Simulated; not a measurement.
## Run report: C₂₀S, geometry relaxation (part 1 of 3)

The run: geometry relaxation of C₂₀S (slab, 21 atoms in the cell). Method and program: DFT PBE, scalar-relativistic, plane waves, PAW, PAW set soft_1, no spin polarisation.

The structure derives from a Materials Project entry. The input holds or restrains some coordinates. Forces given for the steps count only the free coordinates.

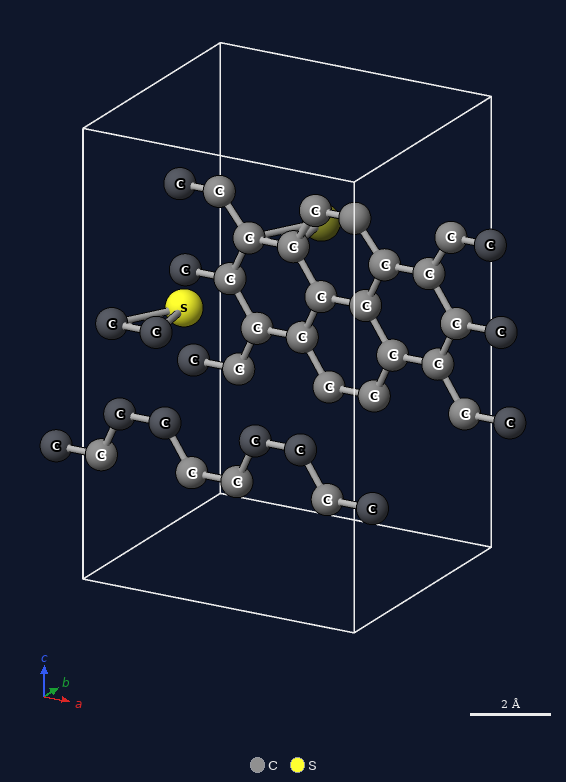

**Figure 1.** The structure as given in the input (ball-and-stick view of the cell of the calculation, with the vacuum cut short, seen slightly off an axis; neighbours outside the cell are drawn fainter). An atom can appear more than once, as a periodic image. Near neighbours in the periodic cell (some may lie outside the picture): C has 2 C at 1.24 to 1.42 Å; C has 3 C at 1.39 to 1.44 Å; C has 3 C at 1.39 to 1.44 Å and 1 S at 2.08 to 2.14 Å; S has 2 C at 2.08 to 2.14 Å.

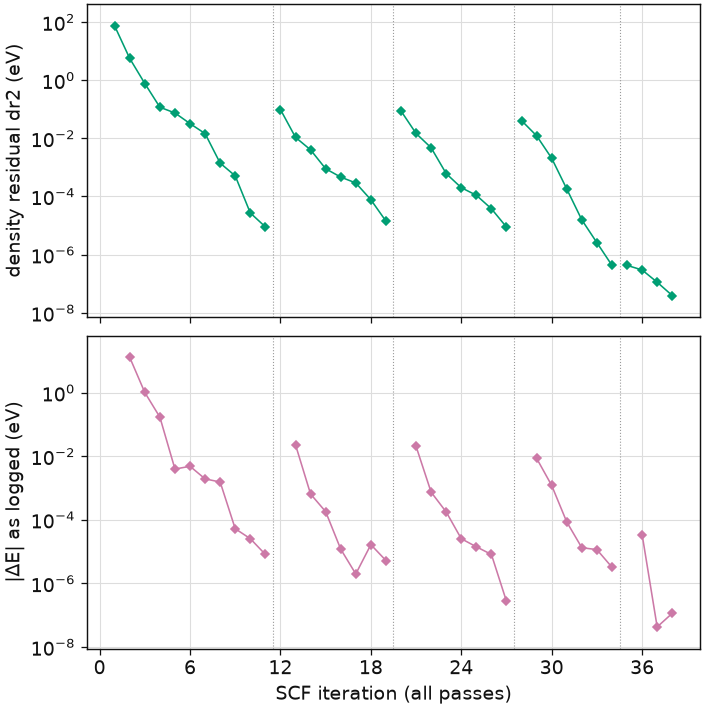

**Figure 2.** Convergence of the self-consistent field: density residual dr2 and size of the energy change against the SCF iteration. The dotted lines part the SCF passes of the relaxation: geometry steps, rejected trials and re-solves on a re-selected basis. The 5 passes take 4 to 11 iterations each, 38 in all.

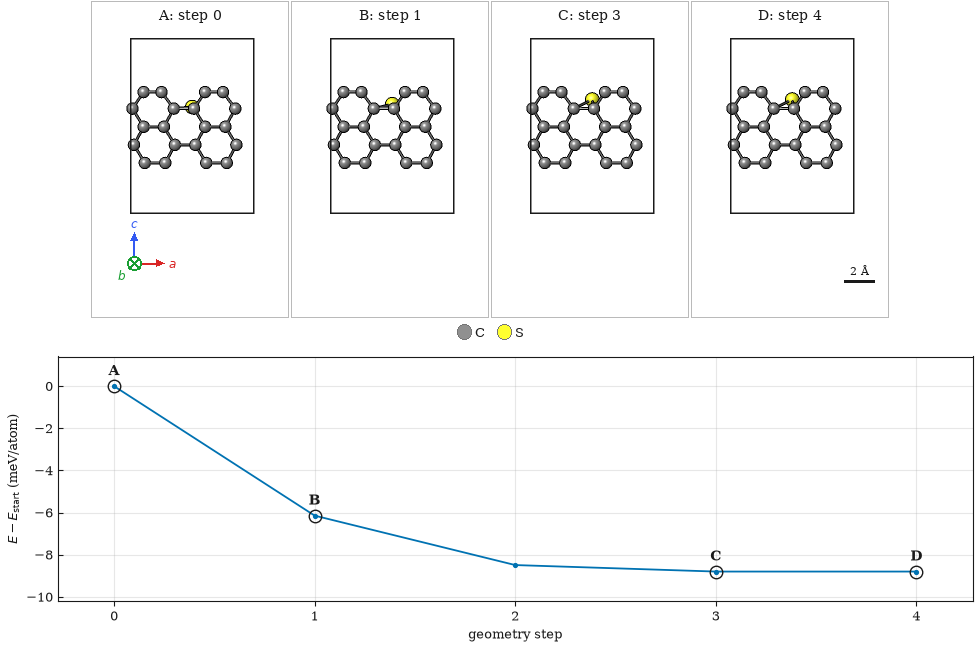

**Figure 3.** Frames of the restrained relaxation (ball-and-stick view of the cell of the calculation, with the vacuum cut short (origin shifted), along the b axis) above the curves, on which the letters mark them (the first geometry is step 0 here and step 1 in the log).

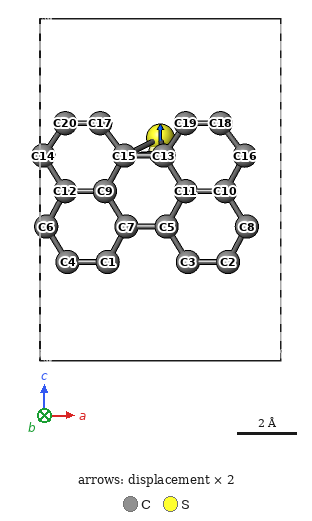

**Figure 4.** Start (faint) and end (solid) with the displacements as blue arrows, magnified 2 times (ball-and-stick view of the cell of the calculation, with the vacuum cut short (origin shifted), along the b axis). The atom that moves furthest is S21 (0.51 Å). C stays in place. The cell stays as it was. Distances before and after: C13–S21 2.085 → 2.170 Å, C15–S21 2.142 → 2.225 Å. Among the angles that change: C19–C13–S21 104.1° → 92.6°, C11–C13–S21 94.2° → 105.7°, C17–C15–S21 106.5° → 95.2°. After 4 geometry steps the energy has fallen by 8.8 meV per atom. Largest force component: 0.9 eV/Å at the start, 0.016 eV/Å at the end. (Atoms are counted from 1 in the order of the input.)

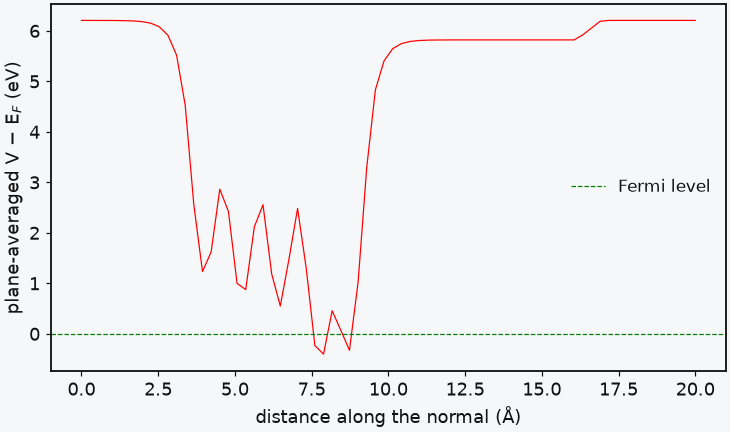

**Figure 5.** Plane average of the electrostatic potential energy of an electron across the cell, from the Fermi level. The vacuum level lies 5.82 eV above the Fermi level on the upper side and 6.20 eV on the lower.

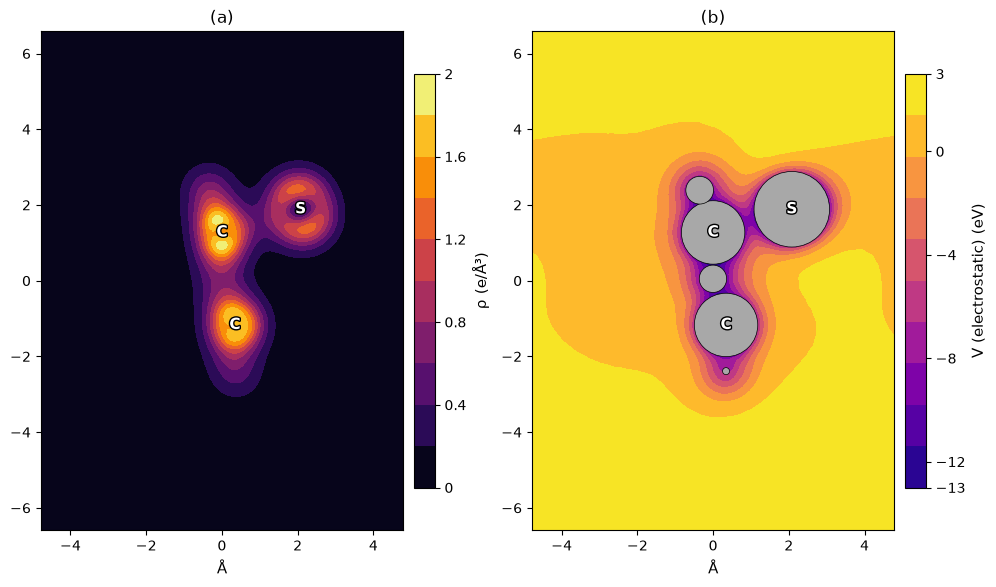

**Figure 6.** (a) valence electron density; (b) electrostatic potential (local pseudopotential plus Hartree) felt by an electron on the (100) plane of the calculation cell, a cut from vacuum to vacuum. Grey discs, where drawn, cover atomic cores. C–S (2.17 Å): ρ at the midpoint is about 0.57 e/Å³. The density dies away to nearly zero in the vacuum. Core electrons are frozen (PAW), so the fields are smoothed inside the atomic spheres.

These pictures come from the run below.

Input
```yaml
crystal:
  lattice:
    - [8.5436715405, 0.0, 0.0]
    - [-2.1359178851, 8.6110540208, 0.0]
    - [0.0, 0.0, 20.2788010925]
  atoms:
    - { symbol: C, position: [0.0782061927, 0.9794914374, 0.1972503198] }
    - { symbol: C, position: [0.5782061927, 0.9794914374, 0.1972503198] }
    - { symbol: C, position: [0.411539526, 0.9794914374, 0.1972503198] }
    - { symbol: C, position: [0.911539526, 0.9794914374, 0.1972503198] }
    - { symbol: C, position: [0.3230790521, 0.9589828748, 0.2574344476] }
    - { symbol: C, position: [0.823079052, 0.9589828748, 0.2574344476] }
    - { symbol: C, position: [0.1564123854, 0.9589828748, 0.2574344476] }
    - { symbol: C, position: [0.6564123854, 0.9589828748, 0.2574344476] }
    - { symbol: C, position: [0.0669021097, 0.9383827631, 0.317527029] }
    - { symbol: C, position: [0.5669021097, 0.9383827631, 0.317527029] }
    - { symbol: C, position: [0.4022889442, 0.9383825652, 0.317527032] }
    - { symbol: C, position: [0.9022889442, 0.9383825652, 0.317527032] }
    - { symbol: C, position: [0.3111130079, 0.9176685367, 0.3778997893] }
    - { symbol: C, position: [0.8111130079, 0.9176685367, 0.3778997893] }
    - { symbol: C, position: [0.1477209542, 0.9176685463, 0.3778997009] }
    - { symbol: C, position: [0.6477209542, 0.9176685463, 0.3778997009] }
    - { symbol: C, position: [0.0473696108, 0.8987953018, 0.4329048139] }
    - { symbol: C, position: [0.5473696108, 0.8987953018, 0.4329048139] }
    - { symbol: C, position: [0.40202608, 0.8987945823, 0.4329053307] }
    - { symbol: C, position: [0.90202608, 0.8987945823, 0.4329053307] }
    - { symbol: S, position: [0.2973696108, 1.1487953018, 0.3830529846] }
basis:
  ecutwfc: 420
kpoints:
  mp_grid: { grid: [4, 3, 1] }
hamiltonian:
  xc: pbe
  pseudopotentials: { kind: paw, paw: { folder: soft_1 } }
scf:
  occupations: { method: gaussian, width: 0.1 }
output:
  forces: true
  eigenvalues: true
  write_density: true
  write_potential: true
  elf: true
  volumetric_format: npy
relax:
  adjacent_minimum: "off"
  f_tol: 0.025
  max_steps: 16
  constraints:
    - { sites: [0, 1, 2, 3, 4, 5, 6, 7, 8, 9, 10, 11, 12, 13, 14, 15, 16, 17, 18, 19] }
    - { sites: [20], fix: xy }
efield:
  axis: 3
  dipole_correction: true
  ramp_width: 0.04
```

Launched with:
```bash
dft run input.yaml --threads 4 --pin off --max-ram 12288MiB --backend cpu --events-out ev --progress --plain --runs-dir out
```

What the program printed
```
Engine: dft, aarch64-unknown-linux-gnu
Pseudopotentials: kind: paw
Pseudopotential: C, paw, valence charge 4, recommended cutoff 420 eV (normal), [file]
Pseudopotential: S, paw, valence charge 6, recommended cutoff 420 eV (normal), [file]
Functional definition: PBE
  parameter kappa = 0.804
  parameter beta = 0.06672455060314922
  exchange = pbe_x(kappa = kappa, mu = beta*pi^2/3)
  correlation = pbe_c(beta = beta)
Crystal: 21 atoms, lattice volume = 1491.912 Å³
Basis set: ecut = 420 eV, 29123 PW (Γ), exchange–correlation on 120×120×288 points (8 copies of the dense FFT grid, shifted against one another)
Bands: 64, of which v1, the nominal top of the filled ones, is band 43 counted from 1 (42 counted from 0)
Symmetry: 1 space group operations
Space group: P1 (ITA 1), of the structure as read, at distance tolerance 1.1e-4 Å
k-points: 7 of 12 (time reversal used)
Non-local potential: C, projectors of the file, l = 0: 2, l = 1: 2, l = 2: 1
Non-local potential: S, projectors of the file, l = 0: 2, l = 1: 2, l = 2: 1
PAW form: soft (Blöchl's): semilocal exchange-correlation on the pseudo side does not see the compensation charge
PAW one-centre angular grid: C, 110 points (default); XC on 64 Gauss nodes
PAW one-centre angular grid: S, 110 points (default); XC on 64 Gauss nodes
Initial density: superposition of atomic densities (neutral atoms: chi_scale 0, normalization atom)
Initial wavefunctions: pseudopotential atomic-orbital guess
Functional: x = pbe(κ = 0.804, μ = 0.2195149727645171), c = pbe(β = 0.06672455060314922)
SCF iter   1: F=—  HF=-5912.526502 eV  |F-HF|=—  |Δ(HF+E_count)|=         —  Δρ=5.10e-2  dr2=7.28e1  ethr=3.10e-3  p=0.000 e·Å  D=1.26e-7 V/Å  ΔV_dip=-0.00 eV  dr2_dipole=2.77e0  V_vac-E_F(+/−)=7.63/7.63 eV  ⟨swp⟩=12.0  Hψ=2914  notcnv=0  defer=34
efield: sawtooth ramp at fractional position 0.7951 (placed from the atoms, in the widest stretch of the axis that holds none; the zero of the levels goes with the place), width 0.0400; the density the first Hamiltonian is built on has a dipole p = 0.000 e·Å; the dipole correction subtracts the counter field D = 1.26e-7 V/Å, which shifts the + side's vacuum level by -0.00 eV against the − side's; the planar-averaged density in the ramp window peaks in size at 2.8e-7 e/Å³
preconditioner: auto → LDOS  [insulator: Δε(μ)=0.114 eV  Ē_g=12.203 eV  σ=0.100 eV  W_gap=0.58  n_scr=118 (ndim 8)  ℏωp=8.3 eV  f_vac=0.762  D(μ)=9.16/eV (n_scr^D=32)  ε∞_Penn≈1.5  β→1.0]
SCF iter   2: F=—  HF=-5899.697282 eV  |F-HF|=—  |Δ(HF+E_count)|=    1.28e1  Δρ=1.86e-2  dr2=5.56e0  ethr=3.10e-3  p=0.479 e·Å  D=5.80e-2 V/Å  ΔV_dip=-1.18 eV  dr2_dipole=1.41e-1  V_vac-E_F(+/−)=5.21/6.39 eV  ⟨swp⟩=4.4  Hψ=1219  notcnv=0  defer=88
SCF iter   3: F=—  HF=-5898.684297 eV  |F-HF|=—  |Δ(HF+E_count)|=    1.01e0  Δρ=5.75e-3  dr2=7.67e-1  ethr=3.10e-3  p=0.272 e·Å  D=3.30e-2 V/Å  ΔV_dip=-0.67 eV  dr2_dipole=3.49e-2  V_vac-E_F(+/−)=5.84/6.51 eV  ⟨swp⟩=3.0  Hψ=903  notcnv=0  defer=91
SCF iter   4: F=—  HF=-5898.515376 eV  |F-HF|=—  |Δ(HF+E_count)|=   1.69e-1  Δρ=2.02e-3  dr2=1.17e-1  ethr=8.92e-4  p=0.264 e·Å  D=3.20e-2 V/Å  ΔV_dip=-0.65 eV  dr2_dipole=5.73e-3  V_vac-E_F(+/−)=5.70/6.34 eV  ⟨swp⟩=3.3  Hψ=653  notcnv=0  defer=91
SCF iter   5: F=—  HF=-5898.511440 eV  |F-HF|=—  |Δ(HF+E_count)|=   3.94e-3  Δρ=1.36e-3  dr2=7.44e-2  ethr=1.36e-4  p=0.217 e·Å  D=2.63e-2 V/Å  ΔV_dip=-0.53 eV  dr2_dipole=5.29e-4  V_vac-E_F(+/−)=5.68/6.22 eV  ⟨swp⟩=2.0  Hψ=733  notcnv=0  defer=91
SCF iter   6: F=—  HF=-5898.506627 eV  |F-HF|=—  |Δ(HF+E_count)|=   4.81e-3  Δρ=8.44e-4  dr2=3.20e-2  ethr=8.65e-5  p=0.208 e·Å  D=2.52e-2 V/Å  ΔV_dip=-0.51 eV  dr2_dipole=4.61e-4  V_vac-E_F(+/−)=5.68/6.19 eV  ⟨swp⟩=1.3  Hψ=371  notcnv=0  defer=91
SCF iter   7: F=—  HF=-5898.504700 eV  |F-HF|=—  |Δ(HF+E_count)|=   1.93e-3  Δρ=5.72e-4  dr2=1.45e-2  ethr=3.72e-5  p=0.203 e·Å  D=2.47e-2 V/Å  ΔV_dip=-0.50 eV  dr2_dipole=1.28e-4  V_vac-E_F(+/−)=5.70/6.20 eV  ⟨swp⟩=1.0  Hψ=357  notcnv=0  defer=91
SCF iter   8: F=—  HF=-5898.503158 eV  |F-HF|=—  |Δ(HF+E_count)|=   1.54e-3  Δρ=2.42e-4  dr2=1.40e-3  ethr=1.69e-5  p=0.198 e·Å  D=2.40e-2 V/Å  ΔV_dip=-0.49 eV  dr2_dipole=1.14e-5  V_vac-E_F(+/−)=5.71/6.20 eV  ⟨swp⟩=3.0  Hψ=591  notcnv=0  defer=91
SCF iter   9: F=—  HF=-5898.503105 eV  |F-HF|=—  |Δ(HF+E_count)|=   5.22e-5  Δρ=1.09e-4  dr2=5.10e-4  ethr=1.63e-6  p=0.196 e·Å  D=2.38e-2 V/Å  ΔV_dip=-0.48 eV  dr2_dipole=1.70e-5  V_vac-E_F(+/−)=5.72/6.20 eV  ⟨swp⟩=1.7  Hψ=573  notcnv=0  defer=91
SCF iter  10: F=—  HF=-5898.503080 eV  |F-HF|=—  |Δ(HF+E_count)|=   2.54e-5  Δρ=3.49e-5  dr2=2.71e-5  ethr=5.93e-7  p=0.197 e·Å  D=2.39e-2 V/Å  ΔV_dip=-0.48 eV  dr2_dipole=6.10e-7  V_vac-E_F(+/−)=5.72/6.21 eV  ⟨swp⟩=2.0  Hψ=370  notcnv=0  defer=91
SCF iter  11: F=-5898.503085 eV  HF=-5898.503088 eV  |F-HF|=3.29e-6  |Δ(HF+E_count)|=   8.09e-6  Δρ=2.02e-5  dr2=8.98e-6  ethr=1.82e-8  p=0.197 e·Å  D=2.39e-2 V/Å  ΔV_dip=-0.49 eV  dr2_dipole=2.40e-8  V_vac-E_F(+/−)=5.72/6.21 eV  ⟨swp⟩=37.6  Hψ=6405  notcnv=0
SCF 1 converged in 11 iterations: F = -5898.503085 eV  dr2 = 8.98e-6
  Residual-converged pass: ⟨swp⟩=1.0  Hψ=476  notcnv=0  max |occ|·‖R‖ = 7.0e-9 eV (tolerance 1.0e-8 eV)  dr2=8.98e-6  dr2_onsite=1.34e-7  max |Δocc| = 5.1e-11
  greatest PAW one-centre occupation: 0.880 electrons in one spin orbital (limit 2), on the S atom at site 20 (counted from 0), in its partial waves of l = 0
relax step   1: F+E_penalty+E_count = -5898.50308472 eV  Δ(F+E_penalty+E_count) = +0.000e0 eV  max|allowed force component| = 9.012e-1 eV/Å  Δτ_max = 0.0000 Å  (11 SCF iters, dr2 threshold 1.56e-5 eV, accepted)
Initial density: handed on by an earlier stage of this run
Initial wavefunctions: those handed on with the density
iter 1 solved again at ethr=1.12e-4 eV; its pass at ethr=3.10e-3 eV (dr2=9.66e-2 eV) is discarded
```

The PBE relaxation behind this (21 atoms in its input) took 93 s of wall time on 4 threads of Arm Neoverse V2, with a peak memory of 2.3 GiB. The host was shared, so the time is rough. The program was a development build.
